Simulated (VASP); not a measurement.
# GdAl₂: electron bands by spin

GdAl₂ in the cubic space group Fd3̄m; a = 7.871 Å. An SCAN+U calculation by VASP (5 × 5 × 5 k-points). The cell of 6 atoms carries a moment of 15.57 μB. Zero is the Fermi level, the same for both spins.

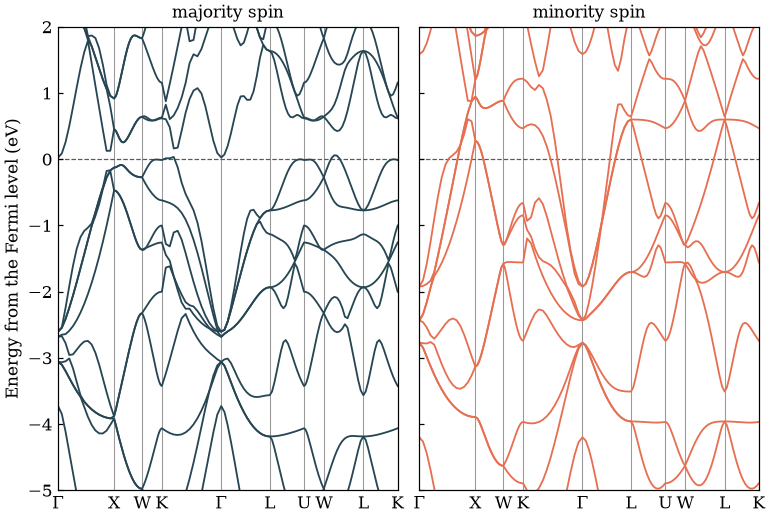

One majority band crosses the Fermi level. Four minority bands cross the Fermi level. The bands are those of this one magnetic state; whether another order of the moments lies lower isn't tested here. Whether GdAl₂ takes this structure at room conditions isn't tested here.

Run time: 8.6 min on 8 MPI ranks of Intel Xeon 6975P-C (Granite Rapids), shared host (VASP, SCF and bands, SCAN+U, spin-polarised, GdAl2, 6 atoms, k-mesh 5×5×5, cutoff 450 eV).
